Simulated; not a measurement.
# BeGeH2 (triplet): wB97M-V, B2PLYP over vertical spin and charge gaps, def2-QZVPP

Aim: run BeGeH2 (triplet) with these functionals over vertical spin and charge gaps, and hold them against the top wave-function level at the same points.

The runs use an electronic-structure code, Gaussian basis; def2-QZVPP, all electrons in the functionals, frozen cores in the correlation of double hybrids and RPA.

The runs, in order: wB97M-V, B2PLYP, at charge 0, triplet; charge 0, singlet; charge 0, quintet; charge 1, doublet; charge 1, quartet.

10 further runs of the same task are left out: 10 set aside as unsound or not needed.

## Step 1: The geometry

The geometry is a PBE0/def2-TZVP stationary point (not a proven minimum). No spin-orbit coupling is included. The filled d shell of Ge may be among the frozen orbitals whatever the setting's name suggests; the logs give the count.

4 atoms, charge 0, spin multiplicity 3.

Atoms are counted from 1 here; the program's logs count them from 0.

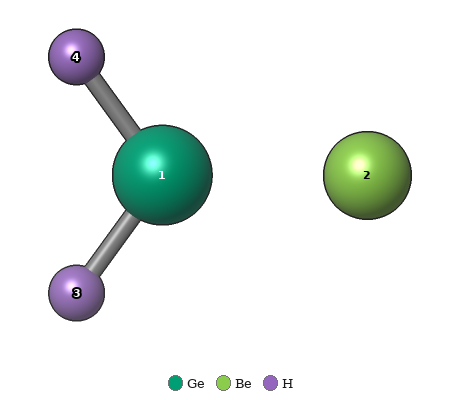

The structure; germanium teal, beryllium green, hydrogen purple; atoms are numbered from 1 in the order of the file.

No dispersion term is added; wB97M-V holds VV10 nonlocal correlation.

The geometry shown and the zero of energy belong to the point charge 0, triplet. The yardstick, RCCSD(T), and other wave-function levels (R restricted, U unrestricted, valence and pair active spaces) come from earlier runs.

## Step 2: wB97M-V, charge 0, triplet

Contents of in.yaml:

```yaml
crystal:
  periodic: [false, false, false]
  atoms:
    - {symbol: Ge, position_ang: [0.000000, 0.000000, 0.210942]}
    - {symbol: Be, position_ang: [0.000000, 0.000000, -1.949358]}
    - {symbol: H, position_ang: [0.000000, -1.247203, 1.113742]}
    - {symbol: H, position_ang: [0.000000, 1.247203, 1.113742]}
basis:
  gaussian: {orbitals: "def2-QZVPP.json"}
magnetization: {spin_polarized: true, initial_magnetization: 2}
hamiltonian: {xc: {name: wB97M-V}}
output: {orbitals: {seedname: orbitals}}
```

The run is started by

```bash
$ dft run in.yaml --threads 1 --pin off --events-out ev --progress --plain --max-ram 2393MiB
```

What it wrote:

```text
Functional definition: wB97M-V
  name "wB97M-V"
  cite "Mardirossian & Head-Gordon, J. Chem. Phys. 144, 214110 (2016) doi:10.1063/1.4952647"
  cite "Becke, J. Chem. Phys. 107, 8554 (1997) doi:10.1063/1.475007"
  cite "Vydrov & Van Voorhis, J. Chem. Phys. 133, 244103 (2010) doi:10.1063/1.3521275"
  # Of w^i u^j: cxij and so on, Table III.
  parameter omega = 0.3/bohr
  parameter cx = 0.15
  parameter cx01 = 1.007
  parameter cx10 = 0.259
  parameter css00 = 0.443
  parameter css04 = -1.437
  parameter css10 = -4.535
  parameter css20 = -3.390
  parameter css43 = 4.278
  parameter cos00 = 1.000
  parameter cos10 = 1.358
  parameter cos20 = 2.924
  parameter cos21 = -8.812
  parameter cos60 = -1.390
  parameter cos61 = 9.142
  parameter b = 6.0
  parameter c = 0.01
  gx(w, u) = 1 - cx + cx01*u + cx10*w
  gss(w, u) = css00 + css04*u^4 + css10*w + css20*w^2 + css43*w^4*u^3
  gos(w, u) = cos00 + cos10*w + (cos20 + cos21*u)*w^2 + (cos60 + cos61*u)*w^6
  exchange = spin_sum(e_x_unif_sr(omega)*gx(b97_w, b97_u_x)) + cx*exact_x_sr(omega) + exact_x_lr(omega)
  correlation = spin_sum(e_c_pw_mod_same_spin*gss(b97_w, b97_u_same))
      + integral(e_c_pw_mod_opposite_spin*gos(b97_w_opposite, b97_u_opposite)) + vv10(b, c)
832 factors; their error is unknown
206 factors; integrals over basis functions are off by at most 4.1e-5 eV
mean field evaluation 1: about -56945.6470 eV, gradient 1.0e1 eV
mean field evaluation 2: about -56946.3593 eV, gradient 7.5e0 eV
mean field evaluation 4: about -56946.5867 eV, gradient 1.1e0 eV
mean field evaluation 8: about -56946.6190 eV, gradient 5.4e-2 eV
mean field evaluation 16: about -56946.7002 eV, gradient 3.2e-4 eV
mean field -56946.70022736 eV, -2092.7526334958 hartree, gradient 2.1e-5 eV, S^2 2.002901; 0 other end points of the search recorded, 0 dependent functions left out
reference -56946.70027208 eV, -2092.7526351393 hartree; 20, 18 occupied and 165, 167 virtual orbitals, 832 factors
Total energy: -56946.70027208 eV, -2092.7526351393 hartree
```

Run time: 23 s. Hardware: 1 thread of Arm Neoverse V1, shared host; peak memory 0.51 GiB.

From the report: ⟨S²⟩ of the determinant 2.003 (pure triplet: 2.00).

## Step 3: wB97M-V, charge 0, singlet

Edit in.yaml of step 2 so:

```diff
@@ -9,3 +9,3 @@
   gaussian: {orbitals: "def2-QZVPP.json"}
-magnetization: {spin_polarized: true, initial_magnetization: 2}
+magnetization: {spin_polarized: true, initial_magnetization: 0}
 hamiltonian: {xc: {name: wB97M-V}}
```

The command is unchanged.

What it wrote:

```text
Functional definition: wB97M-V
  name "wB97M-V"
  cite "Mardirossian & Head-Gordon, J. Chem. Phys. 144, 214110 (2016) doi:10.1063/1.4952647"
  cite "Becke, J. Chem. Phys. 107, 8554 (1997) doi:10.1063/1.475007"
  cite "Vydrov & Van Voorhis, J. Chem. Phys. 133, 244103 (2010) doi:10.1063/1.3521275"
  # Of w^i u^j: cxij and so on, Table III.
  parameter omega = 0.3/bohr
  parameter cx = 0.15
  parameter cx01 = 1.007
  parameter cx10 = 0.259
  parameter css00 = 0.443
  parameter css04 = -1.437
  parameter css10 = -4.535
  parameter css20 = -3.390
  parameter css43 = 4.278
  parameter cos00 = 1.000
  parameter cos10 = 1.358
  parameter cos20 = 2.924
  parameter cos21 = -8.812
  parameter cos60 = -1.390
  parameter cos61 = 9.142
  parameter b = 6.0
  parameter c = 0.01
  gx(w, u) = 1 - cx + cx01*u + cx10*w
  gss(w, u) = css00 + css04*u^4 + css10*w + css20*w^2 + css43*w^4*u^3
  gos(w, u) = cos00 + cos10*w + (cos20 + cos21*u)*w^2 + (cos60 + cos61*u)*w^6
  exchange = spin_sum(e_x_unif_sr(omega)*gx(b97_w, b97_u_x)) + cx*exact_x_sr(omega) + exact_x_lr(omega)
  correlation = spin_sum(e_c_pw_mod_same_spin*gss(b97_w, b97_u_same))
      + integral(e_c_pw_mod_opposite_spin*gos(b97_w_opposite, b97_u_opposite)) + vv10(b, c)
832 factors; their error is unknown
206 factors; integrals over basis functions are off by at most 4.1e-5 eV
mean field evaluation 1: about -56943.8143 eV, gradient 1.3e1 eV
mean field evaluation 2: about -56944.7467 eV, gradient 1.0e1 eV
mean field evaluation 4: about -56945.4126 eV, gradient 1.4e0 eV
mean field evaluation 8: about -56945.4610 eV, gradient 5.6e-2 eV
mean field evaluation 16: about -56945.5421 eV, gradient 4.6e-5 eV
mean field evaluation 32: about -56946.5858 eV, gradient 2.3e-2 eV
mean field -56946.58573015 eV, -2092.7484258008 hartree, gradient 9.0e-6 eV, S^2 1.003042; 4 other end points of the search recorded, 0 dependent functions left out
reference -56946.58577503 eV, -2092.7484274500 hartree; 19, 19 occupied and 166, 166 virtual orbitals, 832 factors
Total energy: -56946.58577503 eV, -2092.7484274500 hartree
```

Run time: 2.2 min. Hardware: 1 thread of Arm Neoverse V1, shared host; peak memory 0.7 GiB.

From the report: ⟨S²⟩ of the determinant 1.003 (pure singlet: 0.00). The determinant is far from a pure spin state, so its energy mixes those of several spin states (harmless only where they are near-degenerate, as at dissociation).

From charge 0, triplet: +2.6 kcal/mol.

## Step 4: wB97M-V, charge 0, quintet

Edit in.yaml of step 3 so:

```diff
@@ -9,3 +9,3 @@
   gaussian: {orbitals: "def2-QZVPP.json"}
-magnetization: {spin_polarized: true, initial_magnetization: 0}
+magnetization: {spin_polarized: true, initial_magnetization: 4}
 hamiltonian: {xc: {name: wB97M-V}}
```

The command is unchanged.

What it wrote:

```text
Functional definition: wB97M-V
  name "wB97M-V"
  cite "Mardirossian & Head-Gordon, J. Chem. Phys. 144, 214110 (2016) doi:10.1063/1.4952647"
  cite "Becke, J. Chem. Phys. 107, 8554 (1997) doi:10.1063/1.475007"
  cite "Vydrov & Van Voorhis, J. Chem. Phys. 133, 244103 (2010) doi:10.1063/1.3521275"
  # Of w^i u^j: cxij and so on, Table III.
  parameter omega = 0.3/bohr
  parameter cx = 0.15
  parameter cx01 = 1.007
  parameter cx10 = 0.259
  parameter css00 = 0.443
  parameter css04 = -1.437
  parameter css10 = -4.535
  parameter css20 = -3.390
  parameter css43 = 4.278
  parameter cos00 = 1.000
  parameter cos10 = 1.358
  parameter cos20 = 2.924
  parameter cos21 = -8.812
  parameter cos60 = -1.390
  parameter cos61 = 9.142
  parameter b = 6.0
  parameter c = 0.01
  gx(w, u) = 1 - cx + cx01*u + cx10*w
  gss(w, u) = css00 + css04*u^4 + css10*w + css20*w^2 + css43*w^4*u^3
  gos(w, u) = cos00 + cos10*w + (cos20 + cos21*u)*w^2 + (cos60 + cos61*u)*w^6
  exchange = spin_sum(e_x_unif_sr(omega)*gx(b97_w, b97_u_x)) + cx*exact_x_sr(omega) + exact_x_lr(omega)
  correlation = spin_sum(e_c_pw_mod_same_spin*gss(b97_w, b97_u_same))
      + integral(e_c_pw_mod_opposite_spin*gos(b97_w_opposite, b97_u_opposite)) + vv10(b, c)
832 factors; their error is unknown
206 factors; integrals over basis functions are off by at most 4.1e-5 eV
mean field evaluation 1: about -56940.5185 eV, gradient 1.2e1 eV
mean field evaluation 2: about -56941.5145 eV, gradient 8.9e0 eV
mean field evaluation 4: about -56941.7894 eV, gradient 1.1e0 eV
mean field evaluation 8: about -56941.8134 eV, gradient 4.8e-2 eV
mean field evaluation 16: about -56941.8948 eV, gradient 1.3e-4 eV
mean field -56941.89484283 eV, -2092.5760388713 hartree, gradient 1.3e-5 eV, S^2 6.001983; 1 other end points of the search recorded, 0 dependent functions left out
reference -56941.89488715 eV, -2092.5760405000 hartree; 21, 17 occupied and 164, 168 virtual orbitals, 832 factors
Total energy: -56941.89488715 eV, -2092.5760405000 hartree
```

Run time: 29 s. Hardware: 1 thread of Arm Neoverse V1, shared host; peak memory 0.52 GiB.

From the report: ⟨S²⟩ of the determinant 6.002 (pure quintet: 6.00).

From charge 0, triplet: +110.8 kcal/mol.

## Step 5: wB97M-V, charge 1, doublet

Edit in.yaml of step 4 so:

```diff
@@ -9,3 +9,4 @@
   gaussian: {orbitals: "def2-QZVPP.json"}
-magnetization: {spin_polarized: true, initial_magnetization: 4}
+total_charge: 1
+magnetization: {spin_polarized: true, initial_magnetization: 1}
 hamiltonian: {xc: {name: wB97M-V}}
```

The command is unchanged.

What it wrote:

```text
Functional definition: wB97M-V
  name "wB97M-V"
  cite "Mardirossian & Head-Gordon, J. Chem. Phys. 144, 214110 (2016) doi:10.1063/1.4952647"
  cite "Becke, J. Chem. Phys. 107, 8554 (1997) doi:10.1063/1.475007"
  cite "Vydrov & Van Voorhis, J. Chem. Phys. 133, 244103 (2010) doi:10.1063/1.3521275"
  # Of w^i u^j: cxij and so on, Table III.
  parameter omega = 0.3/bohr
  parameter cx = 0.15
  parameter cx01 = 1.007
  parameter cx10 = 0.259
  parameter css00 = 0.443
  parameter css04 = -1.437
  parameter css10 = -4.535
  parameter css20 = -3.390
  parameter css43 = 4.278
  parameter cos00 = 1.000
  parameter cos10 = 1.358
  parameter cos20 = 2.924
  parameter cos21 = -8.812
  parameter cos60 = -1.390
  parameter cos61 = 9.142
  parameter b = 6.0
  parameter c = 0.01
  gx(w, u) = 1 - cx + cx01*u + cx10*w
  gss(w, u) = css00 + css04*u^4 + css10*w + css20*w^2 + css43*w^4*u^3
  gos(w, u) = cos00 + cos10*w + (cos20 + cos21*u)*w^2 + (cos60 + cos61*u)*w^6
  exchange = spin_sum(e_x_unif_sr(omega)*gx(b97_w, b97_u_x)) + cx*exact_x_sr(omega) + exact_x_lr(omega)
  correlation = spin_sum(e_c_pw_mod_same_spin*gss(b97_w, b97_u_same))
      + integral(e_c_pw_mod_opposite_spin*gos(b97_w_opposite, b97_u_opposite)) + vv10(b, c)
832 factors; their error is unknown
206 factors; integrals over basis functions are off by at most 4.1e-5 eV
mean field evaluation 1: about -56937.6083 eV, gradient 1.2e1 eV
mean field evaluation 2: about -56938.7149 eV, gradient 7.6e0 eV
mean field evaluation 4: about -56938.9680 eV, gradient 8.5e-1 eV
mean field evaluation 8: about -56938.9919 eV, gradient 7.3e-2 eV
mean field evaluation 16: about -56939.0734 eV, gradient 5.5e-4 eV
mean field evaluation 32: about -56939.0715 eV, gradient 7.4e-2 eV
mean field -56939.07336260 eV, -2092.4723513853 hartree, gradient 4.5e-6 eV, S^2 0.752030; 1 other end points of the search recorded, 0 dependent functions left out
reference -56939.07341534 eV, -2092.4723533237 hartree; 19, 18 occupied and 166, 167 virtual orbitals, 832 factors
Total energy: -56939.07341534 eV, -2092.4723533237 hartree
```

It took 65 s on 1 thread of Arm Neoverse V1, shared host; peak memory 0.69 GiB.

From the report: ⟨S²⟩ of the determinant 0.752 (pure doublet: 0.75).

From charge 0, triplet: +175.9 kcal/mol.

## Step 6: wB97M-V, charge 1, quartet

Edit in.yaml of step 5 so:

```diff
@@ -10,3 +10,3 @@
 total_charge: 1
-magnetization: {spin_polarized: true, initial_magnetization: 1}
+magnetization: {spin_polarized: true, initial_magnetization: 3}
 hamiltonian: {xc: {name: wB97M-V}}
```

The command is unchanged.

What it wrote:

```text
Functional definition: wB97M-V
  name "wB97M-V"
  cite "Mardirossian & Head-Gordon, J. Chem. Phys. 144, 214110 (2016) doi:10.1063/1.4952647"
  cite "Becke, J. Chem. Phys. 107, 8554 (1997) doi:10.1063/1.475007"
  cite "Vydrov & Van Voorhis, J. Chem. Phys. 133, 244103 (2010) doi:10.1063/1.3521275"
  # Of w^i u^j: cxij and so on, Table III.
  parameter omega = 0.3/bohr
  parameter cx = 0.15
  parameter cx01 = 1.007
  parameter cx10 = 0.259
  parameter css00 = 0.443
  parameter css04 = -1.437
  parameter css10 = -4.535
  parameter css20 = -3.390
  parameter css43 = 4.278
  parameter cos00 = 1.000
  parameter cos10 = 1.358
  parameter cos20 = 2.924
  parameter cos21 = -8.812
  parameter cos60 = -1.390
  parameter cos61 = 9.142
  parameter b = 6.0
  parameter c = 0.01
  gx(w, u) = 1 - cx + cx01*u + cx10*w
  gss(w, u) = css00 + css04*u^4 + css10*w + css20*w^2 + css43*w^4*u^3
  gos(w, u) = cos00 + cos10*w + (cos20 + cos21*u)*w^2 + (cos60 + cos61*u)*w^6
  exchange = spin_sum(e_x_unif_sr(omega)*gx(b97_w, b97_u_x)) + cx*exact_x_sr(omega) + exact_x_lr(omega)
  correlation = spin_sum(e_c_pw_mod_same_spin*gss(b97_w, b97_u_same))
      + integral(e_c_pw_mod_opposite_spin*gos(b97_w_opposite, b97_u_opposite)) + vv10(b, c)
832 factors; their error is unknown
206 factors; integrals over basis functions are off by at most 4.1e-5 eV
mean field evaluation 1: about -56933.9424 eV, gradient 1.2e1 eV
mean field evaluation 2: about -56935.2494 eV, gradient 8.3e0 eV
mean field evaluation 4: about -56935.5951 eV, gradient 1.2e0 eV
mean field evaluation 8: about -56935.6234 eV, gradient 7.1e-2 eV
mean field evaluation 16: about -56935.7048 eV, gradient 1.5e-4 eV
mean field -56935.70477818 eV, -2092.3485581914 hartree, gradient 1.6e-5 eV, S^2 3.751623; 1 other end points of the search recorded, 0 dependent functions left out
reference -56935.70482780 eV, -2092.3485600148 hartree; 20, 17 occupied and 165, 168 virtual orbitals, 832 factors
Total energy: -56935.70482780 eV, -2092.3485600148 hartree
```

Run time: 32 s. Hardware: 1 thread of Arm Neoverse V1, shared host; peak memory 0.52 GiB.

From the report: ⟨S²⟩ of the determinant 3.752 (pure quartet: 3.75).

From charge 0, triplet: +253.6 kcal/mol.

(Part 1 of 2 ends here.)
